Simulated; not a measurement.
**C₃H₉AlB₂: single points with varied inputs**

Aim: run C₃H₉AlB₂ under a spread of inputs, and see what each costs and gives.

The runs use an electronic-structure code, Gaussian basis; the settings change from run to run.

### Step 1. The molecule

An earlier PBE0-D4 in a triple-zeta def2 set relaxation fixed the geometry.

SMILES `C[B]1C[BH][Al]1[CH3]`, 15 atoms, charge 0, spin multiplicity 1.

Atoms are counted from 1 here; the program's logs count them from 0.

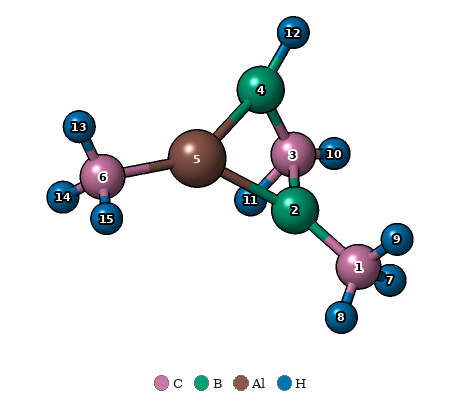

The structure; carbon pink, boron teal, aluminium brown, hydrogen blue; atoms are numbered from 1 in the order of the file.

### Step 2. HF/pcseg-2

This run has a grid of angular degree 11, the search for lower states set to full.

The input, in.yaml:

```yaml
crystal:
  periodic: [false, false, false]
  atoms:
    - {symbol: C, position_ang: [-0.590677, -2.169234, 0.910282]}
    - {symbol: B, position_ang: [0.027804, -0.898105, 0.248102]}
    - {symbol: C, position_ang: [1.460543, -0.876798, -0.425145]}
    - {symbol: B, position_ang: [1.847012, 0.524920, 0.037580]}
    - {symbol: Al, position_ang: [-0.125029, 1.224756, -0.099323]}
    - {symbol: C, position_ang: [-1.337851, 2.661040, -0.636869]}
    - {symbol: H, position_ang: [-0.161288, -3.113407, 0.560625]}
    - {symbol: H, position_ang: [-1.679564, -2.221144, 0.857966]}
    - {symbol: H, position_ang: [-0.337955, -2.094561, 1.978906]}
    - {symbol: H, position_ang: [2.102169, -1.751959, -0.531750]}
    - {symbol: H, position_ang: [0.681314, -0.862064, -1.270918]}
    - {symbol: H, position_ang: [2.836625, 0.682452, 0.693810]}
    - {symbol: H, position_ang: [-0.947806, 3.647523, -0.373507]}
    - {symbol: H, position_ang: [-1.465829, 2.645636, -1.725319]}
    - {symbol: H, position_ang: [-2.331369, 2.550046, -0.195141]}
basis:
  gaussian: {orbitals: pcseg-2, final_grid: {core_spheres: 5, valence_spheres: 4, degree: 11}}
hamiltonian: {xc: {name: HF}}
scf: {lower_state_search: full}
output: {forces: true}
```

On the command line:

```bash
dft run in.yaml --threads 4 --pin off --events-out ev --progress --plain --max-ram 10444MiB
```

Output, cut to the lines that bear on the results:

```text
Functional definition: HF
  name "HF"
  cite "Fock, Z. Phys. 61, 126 (1930) doi:10.1007/BF01340294"
  parent pbe
[...]
1983 factors; their error is unknown
[...]
mean field -11159.37870869 eV, -410.0996034456 hartree, gradient 1.3e-5 eV, S^2 0.000000; 0 other end points of the search recorded, 0 dependent functions left out
[...]
reference -11159.37870869 eV, -410.0996034456 hartree; 25, 25 occupied and 285, 285 virtual orbitals, 1983 factors
Total energy: -11159.37870869 eV, -410.0996034456 hartree
Atom 0 at    -0.590677    -2.169234     0.910282 Å, force    -0.279531    -0.541351     0.311655 eV/Å
Atom 1 at     0.027804    -0.898105     0.248102 Å, force    -0.146714    -0.080158     0.247686 eV/Å
Atom 2 at     1.460543    -0.876798    -0.425145 Å, force    -0.272698    -0.487472    -0.434119 eV/Å
Atom 3 at     1.847012     0.524920     0.037580 Å, force     0.650152     0.382905     0.066207 eV/Å
Atom 4 at    -0.125029     1.224756    -0.099323 Å, force    -0.129095     0.093481     0.033660 eV/Å
Atom 5 at    -1.337851     2.661040    -0.636869 Å, force    -0.224662     0.281158    -0.090017 eV/Å
Atom 6 at    -0.161288    -3.113407     0.560625 Å, force    -0.166126     0.259134     0.076922 eV/Å
Atom 7 at    -1.679564    -2.221144     0.857966 Å, force     0.305876    -0.029031    -0.000241 eV/Å
Atom 8 at    -0.337955    -2.094561     1.978906 Å, force    -0.072783    -0.020236    -0.269908 eV/Å
Atom 9 at     2.102169    -1.751959    -0.531750 Å, force    -0.244102     0.326812     0.123956 eV/Å
Atom 10 at     0.681314    -0.862064    -1.270918 Å, force     0.531511    -0.026489    -0.027714 eV/Å
Atom 11 at     2.836625     0.682452     0.693810 Å, force    -0.092020     0.001818    -0.113209 eV/Å
Atom 12 at    -0.947806     3.647523    -0.373507 Å, force    -0.136384    -0.239816    -0.073207 eV/Å
Atom 13 at    -1.465829     2.645636    -1.725319 Å, force     0.023466     0.016326     0.267564 eV/Å
Atom 14 at    -2.331369     2.550046    -0.195141 Å, force     0.253112     0.062918    -0.119237 eV/Å
Dipole moment:    -0.197248    -0.015392    -0.066832 e Å
```

Run time: 3.6 s. Hardware: 4 threads of Intel Xeon 6975P-C, shared host; peak memory 1.1 GiB.

Largest force 0.757 eV/Å, dipole 1.00 D.

### Step 3. B2PLYP/def2-mTZVP

This run has charge +1, multiplicity 2, relativity set to none, the search for lower states set to off.

in.yaml, as its differences from that of step 2:

```diff
@@ -19,5 +19,6 @@
 basis:
-  gaussian: {orbitals: pcseg-2, final_grid: {core_spheres: 5, valence_spheres: 4, degree: 11}}
-hamiltonian: {xc: {name: HF}}
-scf: {lower_state_search: full}
-output: {forces: true}
+  gaussian: {orbitals: def2-mTZVP}
+total_charge: 1
+magnetization: {spin_polarized: true, initial_magnetization: 1}
+hamiltonian: {xc: {name: B2PLYP}, pseudopotentials: {relativity: none}}
+scf: {lower_state_search: off}
```

Same command.

Output, cut to the lines that bear on the results:

```text
Functional definition: B2PLYP
  name "B2PLYP"
  cite "Grimme, J. Chem. Phys. 124, 034108 (2006) doi:10.1063/1.2148954"
  cite "Becke, Phys. Rev. A 38, 3098 (1988) doi:10.1103/PhysRevA.38.3098"
  cite "Lee, Yang & Parr, Phys. Rev. B 37, 785 (1988) doi:10.1103/PhysRevB.37.785"
[...]
1397 factors; integrals over basis functions are off by at most 1.2e-3 eV
[...]
mean field -11184.06859093 eV, -411.0069398826 hartree, gradient 4.7e-6 eV, S^2 0.769269; 0 other end points of the search recorded, 0 dependent functions left out
10 core orbitals not correlated: weight in the atoms' cores, before any rotation towards them, 1.000 or more for the frozen orbitals, at most 0.000 for the correlated occupied ones
reference -11184.06880299 eV, -411.0069476758 hartree; 15, 14 occupied and 119, 120 virtual orbitals, 1397 factors
second order -20.33658243 eV of doubles, -0.00000000 eV of singles
Total energy: -11189.55968025 eV, -411.2087336931 hartree
Checks for a lower state left out: stability, starts, cluster_reference, orbital_swaps, neighbouring_geometries, increment
```

It took 2.8 s on 4 threads of Intel Xeon 6975P-C, shared host.

⟨S²⟩ 0.769.

### Step 4. B97/aug-cc-pVTZ

Set apart from the defaults: charge -1, multiplicity 2.

in.yaml, as its differences from that of step 3:

```diff
@@ -19,6 +19,6 @@
 basis:
-  gaussian: {orbitals: def2-mTZVP}
-total_charge: 1
+  gaussian: {orbitals: aug-cc-pVTZ}
+total_charge: -1
 magnetization: {spin_polarized: true, initial_magnetization: 1}
-hamiltonian: {xc: {name: B2PLYP}, pseudopotentials: {relativity: none}}
-scf: {lower_state_search: off}
+hamiltonian: {xc: {name: B97}}
+output: {forces: true}
```

Launched as before.

Output, cut to the lines that bear on the results:

```text
Functional definition: B97
  name "B97"
  cite "Becke, J. Chem. Phys. 107, 8554 (1997) doi:10.1063/1.475007"
[...]
      + integral(e_c_pw_opposite_spin*poly(b97_u_opposite, cos0, cos1, cos2))
1992 factors; their error is unknown
[...]
mean field -11205.38986614 eV, -411.7904822945 hartree, gradient 1.4e-6 eV, S^2 0.753614; 10 other end points of the search recorded, 0 dependent functions left out
[...]
reference -11205.38996754 eV, -411.7904860209 hartree; 26, 25 occupied and 461, 462 virtual orbitals, 1992 factors
Total energy: -11205.38996754 eV, -411.7904860209 hartree
Atom 0 at    -0.590677    -2.169234     0.910282 Å, force    -0.074912    -0.288088     0.506349 eV/Å
Atom 1 at     0.027804    -0.898105     0.248102 Å, force    -0.377347     0.964240     0.057302 eV/Å
Atom 2 at     1.460543    -0.876798    -0.425145 Å, force    -0.391198    -0.954133    -1.143505 eV/Å
[...]
Atom 5 at    -1.337851     2.661040    -0.636869 Å, force    -0.372569     0.441594    -0.186542 eV/Å
Atom 6 at    -0.161288    -3.113407     0.560625 Å, force     0.002789    -0.164260    -0.095405 eV/Å
Atom 7 at    -1.679564    -2.221144     0.857966 Å, force    -0.093865    -0.039696    -0.014963 eV/Å
Atom 8 at    -0.337955    -2.094561     1.978906 Å, force    -0.030872    -0.094265     0.067575 eV/Å
Atom 9 at     2.102169    -1.751959    -0.531750 Å, force     0.132451    -0.250074     0.241636 eV/Å
Atom 10 at     0.681314    -0.862064    -1.270918 Å, force     0.995938    -0.110103    -0.078421 eV/Å
Atom 11 at     2.836625     0.682452     0.693810 Å, force     0.188634     0.015395     0.087192 eV/Å
Atom 12 at    -0.947806     3.647523    -0.373507 Å, force    -0.019943     0.138211     0.038107 eV/Å
Atom 13 at    -1.465829     2.645636    -1.725319 Å, force    -0.013522     0.021455     0.010824 eV/Å
Atom 14 at    -2.331369     2.550046    -0.195141 Å, force    -0.119108     0.054497     0.048970 eV/Å
Dipole moment:    -0.398541    -0.427446    -0.143432 e Å
```

It took 2.7 min on 4 threads of Intel Xeon 6975P-C, shared host; peak memory 4.4 GiB.

Largest force 1.540 eV/Å, ⟨S²⟩ 0.754.

### Step 5. wB97M-V/6-31++G**

Options: multiplicity 3, a grid of angular degree 23, high accuracy.

in.yaml, as its differences from that of step 4:

```diff
@@ -19,6 +19,6 @@
 basis:
-  gaussian: {orbitals: aug-cc-pVTZ}
-total_charge: -1
-magnetization: {spin_polarized: true, initial_magnetization: 1}
-hamiltonian: {xc: {name: B97}}
+  gaussian: {orbitals: "6-31++G**", final_grid: {core_spheres: 8, valence_spheres: 7, degree: 23}}
+magnetization: {spin_polarized: true, initial_magnetization: 2}
+hamiltonian: {xc: {name: wB97M-V}}
+accuracy: high
 output: {forces: true}
```

Launched as before.

Output:

```text
Functional definition: wB97M-V
  name "wB97M-V"
  cite "Mardirossian & Head-Gordon, J. Chem. Phys. 144, 214110 (2016) doi:10.1063/1.4952647"
  cite "Becke, J. Chem. Phys. 107, 8554 (1997) doi:10.1063/1.475007"
  cite "Vydrov & Van Voorhis, J. Chem. Phys. 133, 244103 (2010) doi:10.1063/1.3521275"
  # Of w^i u^j: cxij and so on, Table III.
  parameter omega = 0.3/bohr
  parameter cx = 0.15
  parameter cx01 = 1.007
  parameter cx10 = 0.259
  parameter css00 = 0.443
  parameter css04 = -1.437
  parameter css10 = -4.535
  parameter css20 = -3.390
  parameter css43 = 4.278
  parameter cos00 = 1.000
  parameter cos10 = 1.358
  parameter cos20 = 2.924
  parameter cos21 = -8.812
  parameter cos60 = -1.390
  parameter cos61 = 9.142
  parameter b = 6.0
  parameter c = 0.01
  gx(w, u) = 1 - cx + cx01*u + cx10*w
  gss(w, u) = css00 + css04*u^4 + css10*w + css20*w^2 + css43*w^4*u^3
  gos(w, u) = cos00 + cos10*w + (cos20 + cos21*u)*w^2 + (cos60 + cos61*u)*w^6
  exchange = spin_sum(e_x_unif_sr(omega)*gx(b97_w, b97_u_x)) + cx*exact_x_sr(omega) + exact_x_lr(omega)
  correlation = spin_sum(e_c_pw_mod_same_spin*gss(b97_w, b97_u_same))
      + integral(e_c_pw_mod_opposite_spin*gos(b97_w_opposite, b97_u_opposite)) + vv10(b, c)
3751 factors; integrals over basis functions are off by at most 3.9e-9 eV
687 factors; integrals over basis functions are off by at most 4.4e-9 eV
mean field evaluation 1: about -11187.5076 eV, gradient 5.0e1 eV
mean field evaluation 2: about -11191.8121 eV, gradient 4.0e1 eV
mean field evaluation 4: about -11199.9006 eV, gradient 2.1e0 eV
mean field evaluation 8: about -11200.0680 eV, gradient 3.3e-1 eV
mean field evaluation 16: about -11200.0754 eV, gradient 6.6e-3 eV
mean field evaluation 32: about -11200.0754 eV, gradient 2.0e-5 eV
mean field -11200.07535919 eV, -411.5951777664 hartree, gradient 5.1e-8 eV, S^2 2.006116; 2 other end points of the search recorded, 0 dependent functions left out
the calculation of the forces begins
reference -11200.07536779 eV, -411.5951780827 hartree; 26, 24 occupied and 146, 148 virtual orbitals, 3751 factors
Total energy: -11200.07536779 eV, -411.5951780827 hartree
Atom 0 at    -0.590677    -2.169234     0.910282 Å, force    -0.497100     0.398127     0.574301 eV/Å
Atom 1 at     0.027804    -0.898105     0.248102 Å, force     1.177656     0.075338     0.750964 eV/Å
Atom 2 at     1.460543    -0.876798    -0.425145 Å, force    -0.988734    -0.894175    -2.078998 eV/Å
Atom 3 at     1.847012     0.524920     0.037580 Å, force    -0.135957    -0.785894     0.655321 eV/Å
Atom 4 at    -0.125029     1.224756    -0.099323 Å, force    -0.788811     0.926140     0.259801 eV/Å
Atom 5 at    -1.337851     2.661040    -0.636869 Å, force    -0.001551    -0.000810    -0.066249 eV/Å
Atom 6 at    -0.161288    -3.113407     0.560625 Å, force     0.066153     0.118890    -0.243344 eV/Å
Atom 7 at    -1.679564    -2.221144     0.857966 Å, force    -0.112361    -0.095622     0.004394 eV/Å
Atom 8 at    -0.337955    -2.094561     1.978906 Å, force    -0.045058    -0.064591     0.020109 eV/Å
Atom 9 at     2.102169    -1.751959    -0.531750 Å, force     0.035702    -0.118642     0.284832 eV/Å
Atom 10 at     0.681314    -0.862064    -1.270918 Å, force     1.616880    -0.282450    -0.279198 eV/Å
Atom 11 at     2.836625     0.682452     0.693810 Å, force    -0.248700     0.599323    -0.044725 eV/Å
Atom 12 at    -0.947806     3.647523    -0.373507 Å, force    -0.013898     0.089988     0.078294 eV/Å
Atom 13 at    -1.465829     2.645636    -1.725319 Å, force     0.007332    -0.007651    -0.001669 eV/Å
Atom 14 at    -2.331369     2.550046    -0.195141 Å, force    -0.071553     0.042029     0.086167 eV/Å
Dipole moment:    -0.233840    -0.129491    -0.065285 e Å
```

Wall time 32 s (4 threads of Intel Xeon 6975P-C, shared host); peak memory 1.4 GiB.

Largest force 2.470 eV/Å, dipole 1.32 D, ⟨S²⟩ 2.006.

### Step 6. r2SCANh/def2-SVPD

Set apart from the defaults: unrestricted orbitals, D3(BJ) with three-body dispersion.

in.yaml, as its differences from that of step 5:

```diff
@@ -19,6 +19,4 @@
 basis:
-  gaussian: {orbitals: "6-31++G**", final_grid: {core_spheres: 8, valence_spheres: 7, degree: 23}}
-magnetization: {spin_polarized: true, initial_magnetization: 2}
-hamiltonian: {xc: {name: wB97M-V}}
-accuracy: high
-output: {forces: true}
+  gaussian: {orbitals: def2-SVPD}
+magnetization: {spin_polarized: true, initial_magnetization: 0}
+hamiltonian: {xc: {name: r2SCANh}, dispersion: d3bjatm}
```

Launched as before.

Output, cut to the lines that bear on the results:

```text
Functional definition: r2SCANh
  name "r2SCANh"
  cite "Bursch, Neugebauer, Ehlert & Grimme, J. Chem. Phys. 156, 134105 (2022) doi:10.1063/5.0086040"
  cite "Furness, Kaplan, Ning, Perdew & Sun, J. Phys. Chem. Lett. 11, 8208 (2020) doi:10.1021/acs.jpclett.0c02405"
  cite "Furness, Kaplan, Ning, Perdew & Sun, J. Phys. Chem. Lett. 11, 9248 (2020) doi:10.1021/acs.jpclett.0c03077"
  parent r2scan
[...]
1630 factors; their error is unknown
[...]
mean field -11196.21033683 eV, -411.4531408144 hartree, gradient 1.5e-5 eV, S^2 0.000000; 1 other end points of the search recorded, 0 dependent functions left out
reference -11196.21035947 eV, -411.4531416465 hartree; 25, 25 occupied and 171, 171 virtual orbitals, 1630 factors
Total energy: -11196.30560463 eV, -411.4566418416 hartree
```

Wall time 5.5 s (4 threads of Intel Xeon 6975P-C, shared host); peak memory 0.78 GiB.

⟨S²⟩ 0.000.

### Step 7. SVWN5/6-31G

This run has finite nuclei.

in.yaml, as its differences from that of step 6:

```diff
@@ -19,4 +19,4 @@
 basis:
-  gaussian: {orbitals: def2-SVPD}
-magnetization: {spin_polarized: true, initial_magnetization: 0}
-hamiltonian: {xc: {name: r2SCANh}, dispersion: d3bjatm}
+  gaussian: {orbitals: 6-31G, nuclear_model: gaussian}
+hamiltonian: {xc: {name: SVWN5}}
+output: {forces: true}
```

Launched as before.

Output, cut to the lines that bear on the results:

```text
Functional definition: SVWN5
  name "SVWN5"
  cite "Dirac, Proc. Camb. Phil. Soc. 26, 376 (1930) doi:10.1017/S0305004100016108"
  cite "Slater, Phys. Rev. 81, 385 (1951) doi:10.1103/PhysRev.81.385"
  cite "Vosko, Wilk & Nusair, Can. J. Phys. 58, 1200 (1980) doi:10.1139/p80-159"
[...]
1059 factors; integrals over basis functions are off by at most 2.1e-4 eV
[...]
mean field -11128.38422094 eV, -408.9605770297 hartree, gradient 2.5e-5 eV, S^2 0.000000; 0 other end points of the search recorded, 0 dependent functions left out
[...]
reference -11128.38426081 eV, -408.9605784949 hartree; 25, 25 occupied and 51, 51 virtual orbitals, 1059 factors
Total energy: -11128.38426081 eV, -408.9605784949 hartree
Atom 0 at    -0.590677    -2.169234     0.910282 Å, force     0.211809     0.526741    -0.256318 eV/Å
[...]
Atom 5 at    -1.337851     2.661040    -0.636869 Å, force     0.124629    -0.163238     0.045040 eV/Å
Atom 6 at    -0.161288    -3.113407     0.560625 Å, force     0.198721    -0.363735    -0.160893 eV/Å
Atom 7 at    -1.679564    -2.221144     0.857966 Å, force    -0.427711     0.020505    -0.052626 eV/Å
Atom 8 at    -0.337955    -2.094561     1.978906 Å, force     0.109337     0.026152     0.443263 eV/Å
Atom 9 at     2.102169    -1.751959    -0.531750 Å, force     0.301151    -0.290799    -0.021535 eV/Å
Atom 10 at     0.681314    -0.862064    -1.270918 Å, force    -0.246588    -0.011210    -0.418738 eV/Å
Atom 11 at     2.836625     0.682452     0.693810 Å, force     0.184833     0.084901     0.163143 eV/Å
Atom 12 at    -0.947806     3.647523    -0.373507 Å, force     0.212617     0.344371     0.120979 eV/Å
Atom 13 at    -1.465829     2.645636    -1.725319 Å, force    -0.041182    -0.019609    -0.434723 eV/Å
Atom 14 at    -2.331369     2.550046    -0.195141 Å, force    -0.365059    -0.104872     0.193185 eV/Å
Dipole moment:    -0.231480    -0.156148    -0.063636 e Å
```

It took 0.65 s on 4 threads of Intel Xeon 6975P-C, shared host.

Largest force 0.623 eV/Å, dipole 1.38 D.

### Step 8. revPBE0/pcseg-2

Options: atoms shaken by 0.08 Å.

The input, in.yaml:

```yaml
crystal:
  periodic: [false, false, false]
  atoms:
    - {symbol: C, position_ang: [-0.442058, -2.144674, 0.899065]}
    - {symbol: B, position_ang: [0.005209, -0.887560, 0.366435]}
    - {symbol: C, position_ang: [1.545668, -0.739004, -0.341398]}
    - {symbol: B, position_ang: [1.845474, 0.554553, -0.088612]}
    - {symbol: Al, position_ang: [-0.083787, 1.269219, -0.134928]}
    - {symbol: C, position_ang: [-1.433589, 2.810889, -0.670432]}
    - {symbol: H, position_ang: [-0.134577, -3.042113, 0.670753]}
    - {symbol: H, position_ang: [-1.726283, -2.248447, 0.879564]}
    - {symbol: H, position_ang: [-0.347858, -2.055186, 1.947917]}
    - {symbol: H, position_ang: [2.081848, -1.841774, -0.484164]}
    - {symbol: H, position_ang: [0.717367, -0.995684, -1.091423]}
    - {symbol: H, position_ang: [2.734494, 0.760713, 0.689874]}
    - {symbol: H, position_ang: [-0.877940, 3.686478, -0.156732]}
    - {symbol: H, position_ang: [-1.417966, 2.560664, -1.901949]}
    - {symbol: H, position_ang: [-2.235304, 2.591436, -0.245217]}
basis:
  gaussian: {orbitals: pcseg-2}
hamiltonian: {xc: {name: revPBE0}}
output: {forces: true}
```

The command is unchanged.

Output, cut to the lines that bear on the results:

```text
Functional definition: revPBE0
  name "revPBE0"
  cite "Zhang & Yang, Phys. Rev. Lett. 80, 890 (1998) doi:10.1103/PhysRevLett.80.890"
  cite "Adamo & Barone, J. Chem. Phys. 110, 6158 (1999) doi:10.1063/1.478522"
  cite "Perdew, Burke & Ernzerhof, Phys. Rev. Lett. 77, 3865 (1996) doi:10.1103/PhysRevLett.77.3865"
[...]
1578 factors; their error is unknown
[...]
mean field -11200.59152630 eV, -411.6141465580 hartree, gradient 2.4e-5 eV, S^2 0.000000; 0 other end points of the search recorded, 0 dependent functions left out
[...]
reference -11200.59159103 eV, -411.6141489366 hartree; 25, 25 occupied and 285, 285 virtual orbitals, 1578 factors
Total energy: -11200.59159103 eV, -411.6141489366 hartree
Atom 0 at    -0.442058    -2.144674     0.899065 Å, force    -7.216131     1.170432     1.889598 eV/Å
[...]
Atom 5 at    -1.433589     2.810889    -0.670432 Å, force     9.496113     0.249615    -4.775940 eV/Å
Atom 6 at    -0.134577    -3.042113     0.670753 Å, force     2.170519    -4.709106    -1.603446 eV/Å
Atom 7 at    -1.726283    -2.248447     0.879564 Å, force     3.400914     0.361543    -0.164515 eV/Å
Atom 8 at    -0.347858    -2.055186     1.947917 Å, force     0.347172     0.172742     1.691575 eV/Å
Atom 9 at     2.081848    -1.841774    -0.484164 Å, force    -0.454212     2.946299     0.796100 eV/Å
Atom 10 at     0.717367    -0.995684    -1.091423 Å, force    -0.582379     0.389557    -0.149227 eV/Å
Atom 11 at     2.734494     0.760713     0.689874 Å, force     0.307837     0.359071    -0.313349 eV/Å
Atom 12 at    -0.877940     3.686478    -0.156732 Å, force    -1.097813    -0.901530    -1.776353 eV/Å
Atom 13 at    -1.417966     2.560664    -1.901949 Å, force    -0.098883     1.589844     3.411801 eV/Å
Atom 14 at    -2.235304     2.591436    -0.245217 Å, force    -7.450881    -1.689853     3.402580 eV/Å
Dipole moment:    -0.181158    -0.261608     0.036610 e Å
```

Wall time 3.5 s (4 threads of Intel Xeon 6975P-C, shared host); peak memory 0.98 GiB.

Largest force 10.632 eV/Å, dipole 1.54 D.

(Continued in part 2 of 2.)
